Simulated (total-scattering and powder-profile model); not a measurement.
# VO₂: one structure, two pair distribution functions

VO₂ (space group C2/m, No. 12); a = 5.024 Å, b = 3.067 Å, c = 5.048 Å and β = 107.9° (computed by DFT). Both functions were computed from this structure, cut at Q = 24 Å⁻¹.

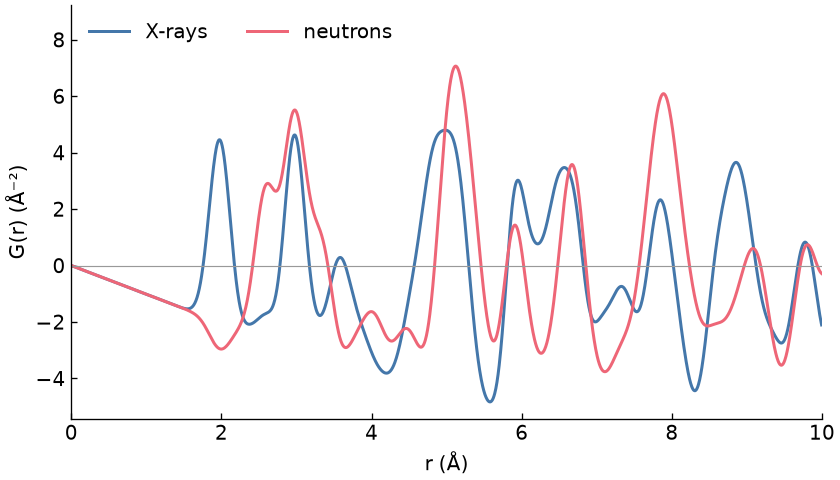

Every pair of atoms contributes at the same distance to both curves, but not with the same weight, since it counts by the product of what both atoms scatter. V–V pairs, nearest at 2.94 Å, have a weight of 3.13 with X-rays and 0.01 with neutrons (1 would be a pair of average scatterers). X-rays weigh atoms by their electrons (V 23 and O 8), neutrons by nuclear scattering lengths (V −0.4 fm and O 5.8 fm).
